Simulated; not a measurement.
## ZnO: field-gradient calculation

System: ZnO (P6₃mc, 4 atoms in the cell).
Method: DFT, PBE, plane waves, PAW, no spin polarisation.

Figures and captions count atoms from 1; the log counts them from 0 in places.

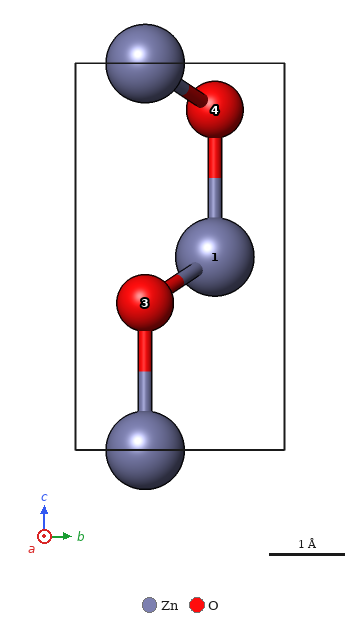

**Figure 1.** The structure as given in the input (ball-and-stick view of the cell of the calculation, along the a axis; atoms are numbered from 1 in the order of the input).

### Input file
```yaml
crystal:
  lattice:
    - [3.249308, 0.0, 0.0]
    - [-1.624654, 2.8139832727, 0.0]
    - [0.0, 0.0, 5.205709]
  atoms:
    - { symbol: Zn, position: [0.3333333333, 0.6666666667, 0.499019286] }
    - { symbol: Zn, position: [0.6666666667, 0.3333333333, -0.000980714] }
    - { symbol: O, position: [0.6666666667, 0.3333333333, 0.379990714] }
    - { symbol: O, position: [0.3333333333, 0.6666666667, 0.879990714] }
kpoints:
  mp_grid: { grid: [7, 7, 4] }
scf:
  occupations: { method: tetrahedron }
  algorithm: density_mixing
hamiltonian:
  xc: pbe
  pseudopotentials: { kind: paw, frozen_core: stored }
output:
  forces: true
  stress: true
  populations: true
  efg: { quadrupole_moments_barn: { Zn: 0.122, O: -0.02558 } }
```

Launched with:
```bash
dft run input.yaml --threads 1 --pin off --max-ram 3072MiB --backend cpu --events-out ev --progress --plain --runs-dir out
```

### Log
```
Warning: output.forces, output.stress, relax.cell or npt_langevin: where a Kohn–Sham band that disperses or a degenerate level is filled in part under the method tetrahedron, the forces or the stress that this run publishes need not agree with its energy (scf.occupations.method in the input reference, under Limitations); prefer a smearing scheme for the forces or the stress
Engine: dft, x86_64-unknown-linux-gnu
Pseudopotentials: kind: paw
Pseudopotential: Zn, paw, valence charge 12, recommended cutoff 420 eV (normal), Zn.paw
Pseudopotential: O, paw, valence charge 6, recommended cutoff 420 eV (normal), O.paw
Functional definition: PBE
  parameter kappa = 0.804
  parameter beta = 0.06672455060314922
  exchange = pbe_x(kappa = kappa, mu = beta*pi^2/3)
  correlation = pbe_c(beta = beta)
Crystal: 4 atoms, lattice volume = 47.598 Å³
Basis set: ecut = 420 eV, 941 PW (Γ), exchange–correlation on 48×48×72 points (8 copies of the dense FFT grid, shifted against one another)
Bands: 22, of which v1, the nominal top of the filled ones, is band 18 counted from 1 (17 counted from 0)
Symmetry: 12 space group operations
Space group: P63mc (ITA 186), of the structure as read, at distance tolerance 3.6e-5 Å
k-points: 24 of 196 (time reversal used)
Non-local potential: Zn, projectors of the file, l = 0: 2, l = 1: 2, l = 2: 3, l = 3: 1
Non-local potential: O, projectors of the file, l = 0: 2, l = 1: 2, l = 2: 1
PAW form: soft (Blöchl's): semilocal exchange-correlation on the pseudo side does not see the compensation charge
PAW one-centre angular grid: Zn, 590 points (default); XC on 64 Gauss nodes
PAW one-centre angular grid: O, 110 points (default); XC on 64 Gauss nodes
Initial density: superposition of atomic densities (neutral atoms: chi_scale 0, normalization atom), corrected by the library's trained network
Initial wavefunctions: pseudopotential atomic-orbital guess
Functional: x = pbe(κ = 0.804, μ = 0.2195149727645171), c = pbe(β = 0.06672455060314922)
SCF iter   1: F=—  HF=-7773.664909 eV  |F-HF|=—  |Δ(HF+E_count)|=         —  Δρ=6.91e-4  dr2=7.34e-5  ethr=1.77e-3  ⟨swp⟩=6.0  Hψ=2383  notcnv=0
preconditioner: auto → Resta (q_TF=auto, 2.604 Å⁻¹)  ε∞=7.5  [insulator: Δε(μ)=0.805 eV  Ē_g=12.694 eV  n_scr=22 (ndim 8)  ℏωp=32.3 eV  f_vac=0.035  ε∞_Penn≈7.5]
SCF iter   2: F=—  HF=-7773.666170 eV  |F-HF|=—  |Δ(HF+E_count)|=   1.26e-3  Δρ=4.13e-4  dr2=2.77e-5  ethr=2.04e-7  ⟨swp⟩=3.0  Hψ=1570  notcnv=0
SCF iter   3: F=—  HF=-7773.666241 eV  |F-HF|=—  |Δ(HF+E_count)|=   7.10e-5  Δρ=2.47e-4  dr2=1.30e-5  ethr=7.70e-8  ⟨swp⟩=2.0  Hψ=1009  notcnv=0
SCF iter   4: F=—  HF=-7773.666287 eV  |F-HF|=—  |Δ(HF+E_count)|=   4.65e-5  Δρ=9.68e-5  dr2=2.89e-6  ethr=3.62e-8  ⟨swp⟩=3.0  Hψ=1089  notcnv=0
SCF iter   5: F=—  HF=-7773.666290 eV  |F-HF|=—  |Δ(HF+E_count)|=   2.97e-6  Δρ=2.56e-5  dr2=2.57e-7  ethr=8.04e-9  ⟨swp⟩=2.1  Hψ=1007  notcnv=0
SCF iter   6: F=-7773.666290 eV  HF=-7773.666290 eV  |F-HF|=6.97e-8  |Δ(HF+E_count)|=   1.68e-7  Δρ=1.28e-5  dr2=6.48e-8  ethr=2.78e-10  ⟨swp⟩=4.3  Hψ=1943  notcnv=0
SCF 1 converged in 6 iterations: F = -7773.666290 eV  dr2 = 6.48e-8
  greatest PAW one-centre occupation: 0.987 electrons in one spin orbital (limit 2), on the Zn atom at site 0 (counted from 0), in its partial waves of l = 2
SCF converged after 6 iterations
Stability not checked: this state was not tested for a lower state beside it, because cold or Methfessel-Paxton smearing, or corrected tetrahedra, fill the levels in a way that the test cannot read (fill_not_monotonic; see scf.lower_state_search)
Free energy (F): -7773.666290 eV
Harris-Foulkes:  -7773.666290 eV  (|F-HF|=6.97e-8)
Internal energy: -7773.666290 eV  (E = F + TS)
E sigma→0 (E₀):  -7773.666290 eV
Fermi energy:    7.225695 eV
--- Per-component energies (eV) ---
  E_band       = 65.654297
  E_kinetic    = 611.975425
  E_local      = -4003.442718  (includes V_loc(G=0)·N_el)
  E_nonlocal   = 1335.448482
  E_hartree    = 1645.573305
  E_xc         = -420.044101
  E_vxc        = -289.980838  (∫ρ·V_xc dr)
  E_paw        = -3980.554280  (= ΣΔE_a)
  E_vpaw       = -879.495047  (= ΣTr[D̂ρ^β])
  E_aug_tail   = 0.004238  (compensation charges beyond the density's cutoff)
  E_ewald      = -2962.626641
  E_smearing   = -0.000000  (= −TS)
  E_closure    = 0.000000  (closes the sum)
  Σ components = -7773.666290   (vs F -7773.666290, Δ=0.00e0)
--- Forces (eV/Å), atoms counted from 1 ---
  atom   1  Zn     0.00000000    -0.00000000    -0.00240913
  atom   2  Zn     0.00000000     0.00000000    -0.00240913
  atom   3  O     -0.00000000    -0.00000000     0.00238368
  atom   4  O     -0.00000000     0.00000000     0.00238368
  max |Σ_I F_I| component: 5.09e-5 eV/Å
--- Stress (GPa, compression-positive) ---
        4.647120       0.000000      -0.000000
        0.000000       4.647120       0.000000
       -0.000000       0.000000       5.385001
  P = ⅓ Tr σ = 4.8931 GPa (48.931 kbar)
--- PAW observables at the nuclei: V_zz in 10²¹ V/m², potentials from the cell's mean, atoms counted from 1 ---
  atom   1  Zn V_zz =    +0.512571   η = 0.0000   by run symmetry: allowed   C_q = +1.5121 MHz
            electrostatic potential = -3944.981580 V   contact ρ = none
  atom   2  Zn V_zz =    +0.512571   η = 0.0000   by run symmetry: allowed   C_q = +1.5121 MHz
            electrostatic potential = -3944.981580 V   contact ρ = none
  atom   3  O  V_zz =    -0.276886   η = 0.0000   by run symmetry: allowed   C_q = +0.1713 MHz
            electrostatic potential = -623.840278 V   contact ρ = none
  atom   4  O  V_zz =    -0.276886   η = 0.0000   by run symmetry: allowed   C_q = +0.1713 MHz
            electrostatic potential = -623.840278 V   contact ρ = none
--- Band table (eV; the first three rows and the last of 24) ---
  k-point 0: bands = ["-10.8500", "-10.1182", "1.5180", "1.5180", "1.5873", "1.6254", "1.7067", "1.7067", "2.6978", "2.6978", "2.9100", "2.9100", "3.1896", "6.4321", "6.4321", "7.1386", "7.2257", "7.2257", "8.0288", "12.4432", "15.4806", "20.0968"]
  k-point 1: bands = ["-10.7479", "-10.2305", "1.4168", "1.4801", "1.5331", "1.5331", "1.6653", "1.6653", "2.7397", "2.7397", "2.8911", "2.8911", "3.8237", "6.1959", "6.5505", "6.5505", "7.1117", "7.1117", "9.1636", "11.9407", "15.9433", "19.5856"]
  k-point 2: bands = ["-10.4943", "-10.4943", "1.3296", "1.3296", "1.5864", "1.5864", "1.5864", "1.5864", "2.8265", "2.8265", "2.8265", "2.8265", "4.9947", "4.9947", "6.8335", "6.8335", "6.8335", "6.8335", "10.6948", "10.6948", "17.3378", "17.3378"]
  k-point 23: bands = ["-10.0055", "-10.0055", "1.4166", "1.4166", "1.7933", "1.7933", "2.1876", "2.1876", "2.7694", "2.7694", "3.1459", "3.1459", "3.6143", "3.6143", "4.7134", "4.7134", "5.9933", "5.9933", "14.3498", "14.3498", "15.8499", "15.8499"]
--- Löwdin populations: 4 sites ---
  site symbol       q [e]
     0     Zn     10.5732
     1     Zn     10.5732
     2      O      7.2545
     3      O      7.2545
  spilling = 0.009574 (of n_electrons = 36.000000)
```

### File populations.tsv
```
# site	symbol	l	j	q
# orbitals = lowdin
# n_electrons = 36.000000
# spilling = 0.009574
0	Zn	0_4S	-	0.597100
0	Zn	2_3D	-	9.976074
1	Zn	0_4S	-	0.597100
1	Zn	2_3D	-	9.976074
2	O	0_2S	-	1.870818
2	O	1_2P	-	5.383677
3	O	0_2S	-	1.870818
3	O	1_2P	-	5.383677
```

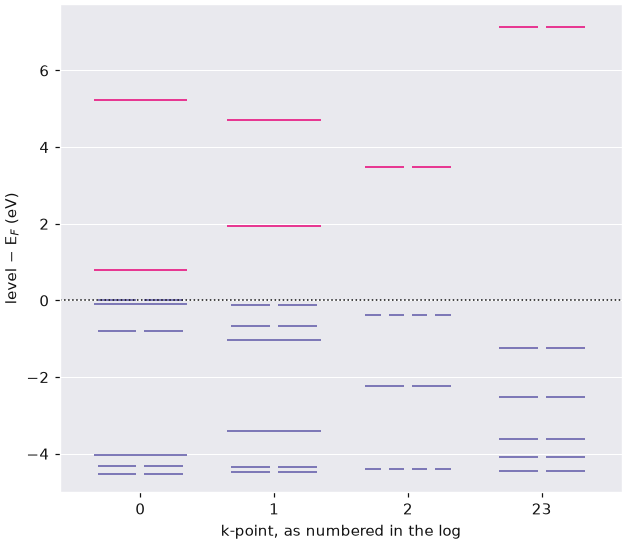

**Figure 2.** Kohn–Sham levels near the Fermi level (dotted) at the few k-points that the log prints; levels within 0.02 eV of each other stand side by side. Among these points the highest filled and lowest empty levels are 0.80 eV apart, which is the gap on the mesh.

### Summary

| quantity | value |
| --- | --- |
| outcome | converged |
| space group (tolerance 0.01 Å) | P6₃mc (186) |
| electrons treated | 36 |
| free energy | −7773.6663 eV |
| Fermi energy | 7.226 eV |
| gap on the k-point mesh | 0.80 eV |
| pressure | 4.89 GPa |
| field gradient V_zz (10²¹ V/m²) | Zn 0.51, Zn 0.51, O −0.28, O −0.28 |
| largest force (length of the vector), held atoms and coordinates included | 0.002 eV/Å |
| hardware | 1 thread of Intel Xeon @ 2.50GHz (Skylake/Cascade Lake), 64 GiB of memory available, shared host |
| wall time | 3 s |
| peak memory | 0.38 GiB |

Settings chosen away from the usual ones: scf.occupations.width = null, scf.occupations.method = "tetrahedron", scf.algorithm = "density_mixing".
